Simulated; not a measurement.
Run report: Ni₃Ge, geometry relaxation

- system: Ni₃Ge (4 atoms in the cell)
- method: DFT PBE, scalar-relativistic, plane waves, PAW, no spin polarisation

The structure was made by swapping elements on the sites of another compound; it need not be a known phase. It belongs to a series of runs on one base structure; here: Sn -> Ge on all its sites, cell and atoms relaxed.

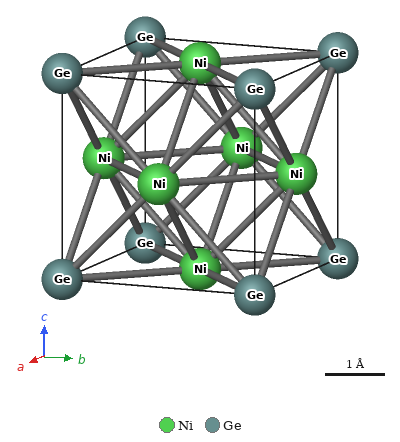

The input geometry (ball-and-stick view of the cell of the calculation, seen slightly off an axis).

### Input
```yaml
crystal:
  lattice:
    - [3.5755026158, 0.0, 0.0]
    - [0.0, 3.5755026158, 0.0]
    - [0.0, 0.0, 3.5755026158]
  atoms:
    - { symbol: Ni, position: [0.0, 0.5, 0.5] }
    - { symbol: Ni, position: [0.5, 0.0, 0.5] }
    - { symbol: Ni, position: [0.5, 0.5, 0.0] }
    - { symbol: Ge, position: [0.0, 0.0, 0.0] }
basis:
  ecutwfc: 420
kpoints:
  mp_grid: { grid: [12, 12, 12] }
hamiltonian:
  xc: pbe
scf:
  occupations: { method: gaussian, width: 0.1 }
output:
  forces: true
  stress: true
  eigenvalues: true
relax:
  adjacent_minimum: "off"
  f_tol: 0.01
  max_steps: 60
  cell: { stress_tol: 0.1 }
```

Run as:
```bash
dft run input.yaml --threads 1 --pin off --max-ram 2560MiB --backend cpu --events-out ev --progress --plain --runs-dir out
```

### The program's output
```
Engine: dft, x86_64-unknown-linux-gnu
Pseudopotentials: kind: paw
Pseudopotential: Ni, paw, valence charge 18, recommended cutoff 420 eV (normal), Ni.paw
Pseudopotential: Ge, paw, valence charge 14, recommended cutoff 420 eV (normal), Ge.paw
Functional definition: PBE
  parameter kappa = 0.804
  parameter beta = 0.06672455060314922
  exchange = pbe_x(kappa = kappa, mu = beta*pi^2/3)
  correlation = pbe_c(beta = beta)
Crystal: 4 atoms, lattice volume = 45.710 Å³
Basis set: ecut = 420 eV, 895 PW (Γ), exchange–correlation on 48×48×48 points (8 copies of the dense FFT grid, shifted against one another)
Bands: 41, of which v1, the nominal top of the filled ones, is band 34 counted from 1 (33 counted from 0)
Symmetry: 48 space group operations
Space group: Pm-3m (ITA 221), of the structure as read, at distance tolerance 3.6e-5 Å
k-points: 84 of 1728
Non-local potential: Ni, projectors of the file, l = 0: 3, l = 1: 2, l = 2: 3, l = 3: 1
Non-local potential: Ge, projectors of the file, l = 0: 2, l = 1: 2, l = 2: 3, l = 3: 1
PAW form: soft (Blöchl's): semilocal exchange-correlation on the pseudo side does not see the compensation charge
PAW one-centre angular grid: Ni, 590 points (default); XC on 64 Gauss nodes
PAW one-centre angular grid: Ge, 590 points (default); XC on 64 Gauss nodes
Initial density: superposition of atomic densities (neutral atoms: chi_scale 0, normalization atom), corrected by the library's trained network
Initial wavefunctions: pseudopotential atomic-orbital guess
Functional: x = pbe(κ = 0.804, μ = 0.2195149727645171), c = pbe(β = 0.06672455060314922)
SCF iter   1: F=—  HF=-21815.290284 eV  |F-HF|=—  |Δ(HF+E_count)|=         —  Δρ=4.50e-3  dr2=8.86e-3  ethr=1.77e-3  ⟨swp⟩=5.5  Hψ=11050  notcnv=0  defer=29
preconditioner: auto → Kerker (q_TF=auto, 2.915 Å⁻¹)  [metal: Δε(μ)=0.037 eV  Ē_g=12.997 eV  σ=0.100 eV  W_gap=0.20  n_scr=18 (ndim 8)  ℏωp=36.4 eV  f_vac=0.000  D(μ)=2.07/eV (n_scr^D=18)]
SCF iter   2: F=—  HF=-21815.289539 eV  |F-HF|=—  |Δ(HF+E_count)|=   7.44e-4  Δρ=2.12e-3  dr2=3.05e-3  ethr=1.30e-5  ⟨swp⟩=2.3  Hψ=6568  notcnv=0  defer=29
SCF iter   3: F=—  HF=-21815.288975 eV  |F-HF|=—  |Δ(HF+E_count)|=   5.64e-4  Δρ=1.11e-3  dr2=7.92e-4  ethr=4.49e-6  ⟨swp⟩=2.0  Hψ=3591  notcnv=0  defer=29
SCF iter   4: F=—  HF=-21815.288802 eV  |F-HF|=—  |Δ(HF+E_count)|=   1.73e-4  Δρ=2.37e-4  dr2=3.36e-5  ethr=1.16e-6  ⟨swp⟩=2.2  Hψ=4381  notcnv=0  defer=29
SCF iter   5: F=—  HF=-21815.288690 eV  |F-HF|=—  |Δ(HF+E_count)|=   1.12e-4  Δρ=8.64e-5  dr2=2.40e-6  ethr=4.94e-8  ⟨swp⟩=2.0  Hψ=4887  notcnv=0  defer=29
SCF iter   6: F=—  HF=-21815.288690 eV  |F-HF|=—  |Δ(HF+E_count)|=   6.67e-8  Δρ=3.35e-5  dr2=2.97e-7  ethr=3.54e-9  ⟨swp⟩=2.0  Hψ=5326  notcnv=0  defer=29
SCF iter   7: F=-21815.288690 eV  HF=-21815.288690 eV  |F-HF|=3.41e-8  |Δ(HF+E_count)|=   2.23e-7  Δρ=1.18e-5  dr2=6.97e-8  ethr=1.47e-10  ⟨swp⟩=8.4  Hψ=15190  notcnv=0
SCF 1 converged in 7 iterations: F = -21815.288690 eV  dr2 = 6.97e-8
  greatest PAW one-centre occupation: 1.001 electrons in one spin orbital (limit 2), on the Ni atom at site 2 (counted from 0), in its partial waves of l = 1
relax step   1: F+E_penalty+E_count = -21815.28868967 eV  Δ(F+E_penalty+E_count) = +0.000e0 eV  max|allowed force component| = 2.069e-28 eV/Å  Δτ_max = 0.0000 Å  P = +0.388 GPa  Ω = 45.710 Å³  (7 SCF iters, dr2 threshold 1.00e-7 eV, accepted)
Crystal: 4 atoms, lattice volume = 45.765 Å³
Initial density: handed on by an earlier stage of this run
Initial wavefunctions: those handed on with the density
iter 1 solved again at ethr=5.35e-9 eV; its pass at ethr=3.10e-3 eV (dr2=3.64e-6 eV) is discarded
SCF iter   1: F=—  HF=-21815.288863 eV  |F-HF|=—  |Δ(HF+E_count)|=         —  Δρ=1.08e-4  dr2=3.75e-6  ethr=5.35e-9  ⟨swp⟩=2.2  Hψ=14111  notcnv=0
preconditioner: auto → Kerker (q_TF=auto, 2.914 Å⁻¹)  [metal: Δε(μ)=0.029 eV  Ē_g=12.993 eV  σ=0.100 eV  W_gap=0.16  n_scr=18 (ndim 8)  ℏωp=36.4 eV  f_vac=0.000  D(μ)=2.14/eV (n_scr^D=18)]
SCF iter   2: F=—  HF=-21815.288762 eV  |F-HF|=—  |Δ(HF+E_count)|=   1.02e-4  Δρ=4.83e-5  dr2=1.25e-6  ethr=5.35e-9  ⟨swp⟩=1.0  Hψ=3445  notcnv=0
iter 3 did not close the SCF: its close was put off for the readings that it lacked (scf_convergence_deferred on its scf_iter line)
SCF iter   3: F=-21815.288761 eV  HF=-21815.288761 eV  |F-HF|=1.55e-7  |Δ(HF+E_count)|=   4.02e-7  Δρ=1.53e-5  dr2=2.06e-7  ethr=1.84e-9  ⟨swp⟩=2.0  Hψ=3765  notcnv=0
iter 4 did not close the SCF: its close was put off for the readings that it lacked (scf_convergence_deferred on its scf_iter line)
SCF iter   4: F=-21815.288761 eV  HF=-21815.288761 eV  |F-HF|=4.61e-8  |Δ(HF+E_count)|=   5.91e-8  Δρ=1.04e-5  dr2=4.84e-8  ethr=3.03e-10  ⟨swp⟩=2.2  Hψ=4744  notcnv=0
iter 5 did not close the SCF: its close was put off for the readings that it lacked (scf_convergence_deferred on its scf_iter line)
SCF iter   5: F=-21815.288761 eV  HF=-21815.288761 eV  |F-HF|=1.09e-11  |Δ(HF+E_count)|=   8.88e-9  Δρ=1.41e-6  dr2=4.24e-10  ethr=7.12e-11  ⟨swp⟩=2.4  Hψ=4823  notcnv=0
SCF iter   6: F=-21815.288761 eV  HF=-21815.288761 eV  |F-HF|=2.29e-10  |Δ(HF+E_count)|=  2.87e-10  Δρ=5.87e-7  dr2=1.12e-10  ethr=1.00e-12  ⟨swp⟩=1.9  Hψ=8789  notcnv=0
SCF 2 converged in 6 iterations: F = -21815.288761 eV  dr2 = 1.12e-10
relax step   2: F+E_penalty+E_count = -21815.28876135 eV  Δ(F+E_penalty+E_count) = -7.168e-5 eV  max|allowed force component| = 1.933e-29 eV/Å  Δτ_max = 0.0000 Å  P = +0.159 GPa  Ω = 45.765 Å³  energy of the carried Pulay correction = -2.156e-5 eV  (6 SCF iters, dr2 threshold 3.76e-7 eV, accepted)
Crystal: 4 atoms, lattice volume = 45.803 Å³
iter 1 solved again at ethr=2.68e-9 eV; its pass at ethr=3.10e-3 eV (dr2=1.82e-6 eV) is discarded
SCF iter   1: F=—  HF=-21815.288868 eV  |F-HF|=—  |Δ(HF+E_count)|=         —  Δρ=7.25e-5  dr2=1.86e-6  ethr=2.68e-9  ⟨swp⟩=2.2  Hψ=14108  notcnv=0
preconditioner: auto → Kerker (q_TF=auto, 2.914 Å⁻¹)  [metal: Δε(μ)=0.029 eV  Ē_g=12.987 eV  σ=0.100 eV  W_gap=0.16  n_scr=18 (ndim 8)  ℏωp=36.4 eV  f_vac=0.000  D(μ)=2.14/eV (n_scr^D=18)]
SCF iter   2: F=—  HF=-21815.288766 eV  |F-HF|=—  |Δ(HF+E_count)|=   1.03e-4  Δρ=3.09e-5  dr2=6.18e-7  ethr=2.68e-9  ⟨swp⟩=2.0  Hψ=4740  notcnv=0
SCF iter   3: F=—  HF=-21815.288765 eV  |F-HF|=—  |Δ(HF+E_count)|=   1.96e-7  Δρ=1.17e-5  dr2=1.28e-7  ethr=9.09e-10  ⟨swp⟩=1.7  Hψ=3629  notcnv=0
iter 4 did not close the SCF: its close was put off for the readings that it lacked (scf_convergence_deferred on its scf_iter line)
SCF iter   4: F=-21815.288765 eV  HF=-21815.288765 eV  |F-HF|=2.41e-8  |Δ(HF+E_count)|=   4.05e-8  Δρ=7.40e-6  dr2=2.56e-8  ethr=1.88e-10  ⟨swp⟩=2.2  Hψ=4794  notcnv=0
iter 5 did not close the SCF: its close was put off for the readings that it lacked (scf_convergence_deferred on its scf_iter line)
SCF iter   5: F=-21815.288765 eV  HF=-21815.288765 eV  |F-HF|=2.47e-10  |Δ(HF+E_count)|=   5.19e-9  Δρ=7.34e-7  dr2=1.29e-10  ethr=3.76e-11  ⟨swp⟩=2.0  Hψ=4399  notcnv=0
SCF iter   6: F=-21815.288765 eV  HF=-21815.288765 eV  |F-HF|=1.96e-10  |Δ(HF+E_count)|=  1.06e-10  Δρ=6.05e-7  dr2=1.24e-10  ethr=1.00e-12  ⟨swp⟩=2.0  Hψ=9389  notcnv=0
SCF 3 converged in 6 iterations: F = -21815.288765 eV  dr2 = 1.24e-10
relax step   3: F+E_penalty+E_count = -21815.28876531 eV  Δ(F+E_penalty+E_count) = -3.961e-6 eV  max|allowed force component| = 5.522e-29 eV/Å  Δτ_max = 0.0000 Å  P = +0.001 GPa  Ω = 45.803 Å³  energy of the carried Pulay correction = -3.658e-5 eV  (6 SCF iters, dr2 threshold 6.32e-8 eV, accepted)
Initial wavefunctions: pseudopotential atomic-orbital guess (no wavefunctions were taken with the density)
iter 1 solved again at ethr=2.47e-8 eV; its pass at ethr=3.10e-3 eV (dr2=1.68e-5 eV) is discarded
SCF iter   1: F=—  HF=-21815.288911 eV  |F-HF|=—  |Δ(HF+E_count)|=         —  Δρ=3.78e-6  dr2=1.48e-9  ethr=2.47e-8  ⟨swp⟩=3.2  Hψ=21220  notcnv=0
SCF iter   2: F=—  HF=-21815.288808 eV  |F-HF|=—  |Δ(HF+E_count)|=   1.03e-4  Δρ=3.18e-6  dr2=2.44e-9  ethr=2.18e-12  ⟨swp⟩=3.1  Hψ=8434  notcnv=0
SCF iter   3: F=—  HF=-21815.288808 eV  |F-HF|=—  |Δ(HF+E_count)|=  3.64e-10  Δρ=1.32e-6  dr2=5.67e-10  ethr=2.18e-12  ⟨swp⟩=2.0  Hψ=5291  notcnv=0
iter 4 did not close the SCF: its close was put off for the readings that it lacked (scf_convergence_deferred on its scf_iter line)
SCF iter   4: F=-21815.288808 eV  HF=-21815.288808 eV  |F-HF|=0.00e0  |Δ(HF+E_count)|=  2.18e-10  Δρ=3.77e-7  dr2=1.99e-11  ethr=1.00e-12  ⟨swp⟩=2.1  Hψ=4876  notcnv=0
iter 5 did not close the SCF: its close was put off for the readings that it lacked (scf_convergence_deferred on its scf_iter line)
SCF iter   5: F=-21815.288808 eV  HF=-21815.288808 eV  |F-HF|=0.00e0  |Δ(HF+E_count)|=  2.18e-11  Δρ=1.47e-7  dr2=3.32e-12  ethr=1.00e-12  ⟨swp⟩=1.0  Hψ=3444  notcnv=0
iter 6 did not close the SCF: its close was put off for the readings that it lacked (scf_convergence_deferred on its scf_iter line)
SCF iter   6: F=-21815.288808 eV  HF=-21815.288808 eV  |F-HF|=1.09e-11  |Δ(HF+E_count)|=  1.09e-11  Δρ=3.83e-8  dr2=3.99e-13  ethr=1.00e-12  ⟨swp⟩=1.0  Hψ=3444  notcnv=0
iter 7 did not close the SCF: its close was put off for the readings that it lacked (scf_convergence_deferred on its scf_iter line)
SCF iter   7: F=-21815.288808 eV  HF=-21815.288808 eV  |F-HF|=0.00e0  |Δ(HF+E_count)|=  3.64e-12  Δρ=1.20e-8  dr2=4.14e-14  ethr=1.00e-12  ⟨swp⟩=1.0  Hψ=3444  notcnv=0
SCF iter   8: F=-21815.288808 eV  HF=-21815.288808 eV  |F-HF|=3.64e-12  |Δ(HF+E_count)|=  3.64e-12  Δρ=3.00e-9  dr2=6.28e-15  ethr=1.00e-12  ⟨swp⟩=1.8  Hψ=7493  notcnv=0
SCF 4 converged in 8 iterations: F = -21815.288808 eV  dr2 = 6.28e-15
relax step   4: F+E_penalty+E_count = -21815.28880797 eV  Δ(F+E_penalty+E_count) = -4.266e-5 eV  max|allowed force component| = 5.588e-29 eV/Å  Δτ_max = 0.0000 Å  P = -0.001 GPa  Ω = 45.803 Å³  stress off target by 1.07e-3 GPa  SCF on the basis re-selected at this cell (its energy is not comparable with the rows above)  (8 SCF iters)
```

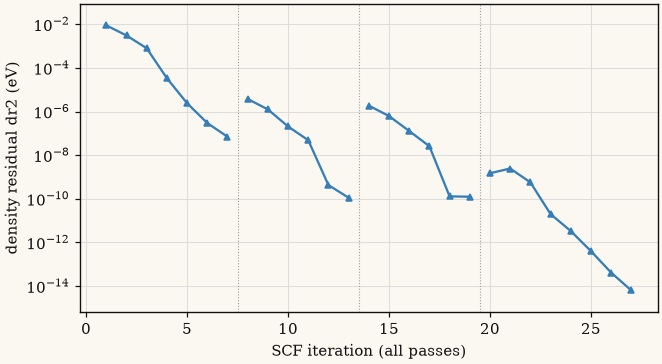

Convergence of the self-consistent field: density residual dr2 against the SCF iteration. The dotted lines part the SCF passes of the relaxation: geometry steps, rejected trials and re-solves on a re-selected basis. The passes take 7, 6, 6 and 8 iterations.

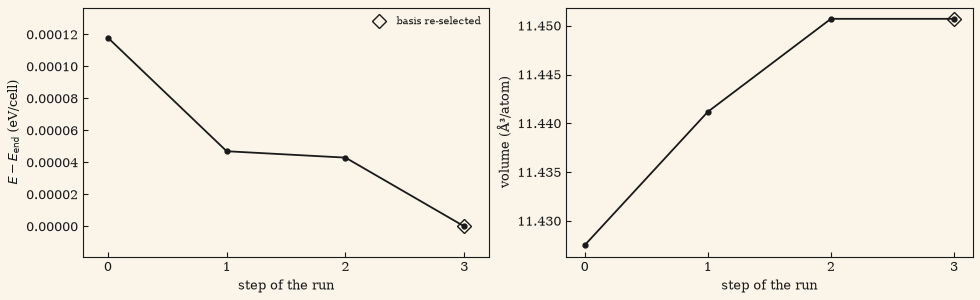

Progress of the relaxation, step by step (the first geometry is step 0 here and step 1 in the log). The atoms keep their places relative to the cell (all moves are under 0.005 Å). The volume changes by +0.2 %, with a = b = c 3.576 → 3.578 Å (+0.1 %). The space group stays Pm-3m (No. 221). Over 2 geometry steps the energy falls by 0.1 meV per cell of the calculation. All forces vanish by symmetry, so only the cell relaxes. The pressure goes from 0.39 to 0.00 GPa. A last SCF at the same geometry on a re-selected plane-wave basis shifts the energy by next to nothing (0.0 meV per cell of the calculation).

```
basis re-selected at this cell: Δ(F+E_penalty+E_count) = -4.266e-5 eV, ΔP = -0.002 GPa vs the last step (what re-selecting the basis moved, of the pressure what is left beyond the Pulay correction that the steps carried, after the strain that the cell walked since its last selection, with what the two solves' SCF thresholds leave and, on support functions, any second-order correction that the steps lacked; it is no measure of the basis error at this ecutwfc). This SCF's stress stands 1.07e-3 GPa from its target on what of the cell is left free (relax.cell.stress_tol is 1.00e-1 GPa) and its largest allowed force component is 5.59e-29 eV/Å (relax.f_tol is 1.00e-2 eV/Å): within both
SCF converged after 8 iterations
Free energy (F): -21815.288808 eV
Harris-Foulkes:  -21815.288808 eV  (|F-HF|=3.64e-12)
Internal energy: -21815.278116 eV  (E = F + TS)
E sigma→0 (E₀):  -21815.283462 eV
Entropy (-TS):   -0.010692 eV (-2.673 meV/atom)
Fermi energy:    17.830563 eV
--- Per-component energies (eV) ---
  E_band       = -887.104222
  E_kinetic    = 964.942890
  E_local      = -12403.567926  (includes V_loc(G=0)·N_el)
  E_nonlocal   = 2333.811747
  E_hartree    = 5258.704654
  E_xc         = -331.439465
  E_vxc        = -394.829369  (∫ρ·V_xc dr)
  E_paw        = -6917.932542  (= ΣΔE_a)
  E_vpaw       = -1904.872561  (= ΣTr[D̂ρ^β])
  E_aug_tail   = 0.001686  (compensation charges beyond the density's cutoff)
  E_ewald      = -10719.799160
  E_smearing   = -0.010692  (= −TS)
  E_closure    = 0.000000  (closes the sum)
  Σ components = -21815.288808   (vs F -21815.288808, Δ=0.00e0)
--- Forces (eV/Å), atoms counted from 1 ---
  atom   1  Ni     0.00000000    -0.00000000    -0.00000000
  atom   2  Ni     0.00000000     0.00000000     0.00000000
  atom   3  Ni     0.00000000     0.00000000     0.00000000
  atom   4  Ge    -0.00000000     0.00000000     0.00000000
  max |Σ_I F_I| component: 7.94e-29 eV/Å
--- Stress (GPa, compression-positive) ---
       -0.001068      -0.000000       0.000000
       -0.000000      -0.001068       0.000000
       -0.000000       0.000000      -0.001068
  P = ⅓ Tr σ = -0.0011 GPa (-0.011 kbar)
--- Band table (eV; the first three rows and the last of 84) ---
  k-point 0: bands = ["-85.2089", "-85.1817", "-85.1817", "-45.6765", "-45.6765", "-45.6765", "-45.6335", "-45.6335", "-45.6335", "-45.4894", "-45.4894", "-45.4894", "-6.8448", "-6.8448", "-6.8323", "-6.8323", "-6.8323", "5.5643", "13.1593", "14.2075", "14.2075", "14.6133", "14.6133", "14.6133", "16.4491", "16.4491", "16.4491", "16.8874", "16.8874", "16.8874", "17.2588", "17.2588", "17.5495", "17.8559", "17.8559", "17.8559", "21.4225", "24.4478", "24.4478", "28.0506", "28.0506"]
  k-point 1: bands = ["-85.2085", "-85.1821", "-85.1817", "-45.6755", "-45.6755", "-45.6752", "-45.6339", "-45.6339", "-45.6336", "-45.4910", "-45.4901", "-45.4901", "-6.8446", "-6.8433", "-6.8324", "-6.8324", "-6.8323", "5.6403", "13.1651", "14.0636", "14.2598", "14.5992", "14.5992", "14.6320", "16.2216", "16.2216", "16.4276", "16.6148", "17.0552", "17.0552", "17.2588", "17.2661", "17.5181", "17.8560", "17.9974", "17.9974", "21.6757", "24.4481", "24.7284", "27.8052", "27.8770"]
  k-point 2: bands = ["-85.2073", "-85.1833", "-85.1817", "-45.6727", "-45.6727", "-45.6715", "-45.6348", "-45.6348", "-45.6339", "-45.4952", "-45.4920", "-45.4920", "-6.8439", "-6.8392", "-6.8324", "-6.8324", "-6.8321", "5.8645", "13.0138", "13.7629", "14.4109", "14.5512", "14.5512", "14.6853", "15.9498", "15.9498", "16.2243", "16.3666", "17.1032", "17.1032", "17.1933", "17.2544", "17.4286", "17.8562", "18.4789", "18.4789", "22.0533", "24.4492", "25.5491", "27.2152", "27.2152"]
  k-point 83: bands = ["-85.1906", "-85.1906", "-85.1906", "-45.6980", "-45.6980", "-45.6980", "-45.6208", "-45.5900", "-45.5900", "-45.5900", "-45.4615", "-45.4615", "-6.8435", "-6.8435", "-6.8435", "-6.8113", "-6.8113", "9.0079", "13.9046", "13.9046", "13.9046", "14.1273", "14.1273", "14.1273", "15.7683", "15.7683", "15.7683", "16.5499", "16.5499", "16.5499", "16.7236", "16.7236", "17.3378", "17.6345", "17.6345", "17.6345", "18.3925", "21.8304", "21.8304", "21.8304", "34.6069"]
--- Relaxed structure (3 steps of the walk, 3 accepted, 1 SCFs on fresh bases) ---
  F+E_penalty+E_count = -21815.28880797 eV   max|allowed force component| = 5.588e-29 eV/Å   (the final SCF, on the basis selected at the relaxed cell)
  cell:  # Å, volume = 45.8028 Å³
    - [3.5779207976987464, 2.8086478355647186e-35, 1.6049416203226965e-35]
    - [3.611118645726067e-35, 3.5779207976987464, 0.0]
    - [1.6049416203226965e-35, 0.0, 3.5779207976987464]
  atoms:
    - { symbol: Ni, position: [-2.777393094855867e-35, 0.49999999999999994, 0.49999999999999994] }
    - { symbol: Ni, position: [0.49999999999999994, 2.7493386191459897e-35, 0.49999999999999994] }
    - { symbol: Ni, position: [0.49999999999999994, 0.49999999999999994, -4.208171355836748e-36] }
    - { symbol: Ge, position: [1.935758823732404e-35, -1.0660700768113284e-35, 2.8054475705469474e-37] }
```

### Trajectory as extended XYZ (Å, eV, eV/Å), 4 frames, from step=1 to step=4
```
4
Lattice="3.5755 0.0000 0.0000 0.0000 3.5755 0.0000 0.0000 0.0000 3.5755" Properties=species:S:1:pos:R:3:forces:R:3 step=1 energy=-21815.28869 pressure_GPa=0.39
Ni    0.0000    1.7878    1.7878    0.0000   0.0000   0.0000
Ni    1.7878    0.0000    1.7878    0.0000   0.0000   0.0000
Ni    1.7878    1.7878    0.0000    0.0000   0.0000   0.0000
Ge    0.0000    0.0000    0.0000    0.0000   0.0000   0.0000
4
Lattice="3.5769 0.0000 0.0000 0.0000 3.5769 0.0000 0.0000 0.0000 3.5769" Properties=species:S:1:pos:R:3:forces:R:3 step=2 energy=-21815.28876 pressure_GPa=0.16
Ni    0.0000    1.7885    1.7885    0.0000   0.0000   0.0000
Ni    1.7885    0.0000    1.7885    0.0000   0.0000   0.0000
Ni    1.7885    1.7885    0.0000    0.0000   0.0000   0.0000
Ge    0.0000    0.0000    0.0000    0.0000   0.0000   0.0000
4
Lattice="3.5779 0.0000 0.0000 0.0000 3.5779 0.0000 0.0000 0.0000 3.5779" Properties=species:S:1:pos:R:3:forces:R:3 step=3 energy=-21815.28877 pressure_GPa=0.00
Ni    0.0000    1.7890    1.7890    0.0000   0.0000   0.0000
Ni    1.7890    0.0000    1.7890    0.0000   0.0000   0.0000
Ni    1.7890    1.7890    0.0000    0.0000   0.0000   0.0000
Ge    0.0000    0.0000    0.0000    0.0000   0.0000   0.0000
4
Lattice="3.5779 0.0000 0.0000 0.0000 3.5779 0.0000 0.0000 0.0000 3.5779" Properties=species:S:1:pos:R:3:forces:R:3 step=4 energy=-21815.28881 pressure_GPa=-0.00
Ni    0.0000    1.7890    1.7890    0.0000   0.0000   0.0000
Ni    1.7890    0.0000    1.7890    0.0000   0.0000   0.0000
Ni    1.7890    1.7890    0.0000    0.0000   0.0000   0.0000
Ge    0.0000    0.0000    0.0000    0.0000   0.0000   0.0000
```

### Results in brief

- outcome: converged
- space group (tolerance 0.01 Å): Pm-3m (221)
- electrons treated: 68
- free energy: −21815.2888 eV
- Fermi energy: 17.831 eV
- gap on the k-point mesh: none (metallic)
- pressure: 0.00 GPa
- final volume: 45.80 Å³
- largest force (length of the vector) at the end: under 0.001 eV/Å
- final cell: a = 3.578 Å, b = 3.578 Å, c = 3.578 Å, α = 90.00°, β = 90.00°, γ = 90.00°
- hardware: 1 thread of Intel Xeon @ 2.50GHz (Skylake/Cascade Lake), 32 GiB of memory available, shared host
- wall time: 36 s
- peak memory: 0.49 GiB

### Remarks

The run has no spin polarisation, so a magnetic state may lie lower.
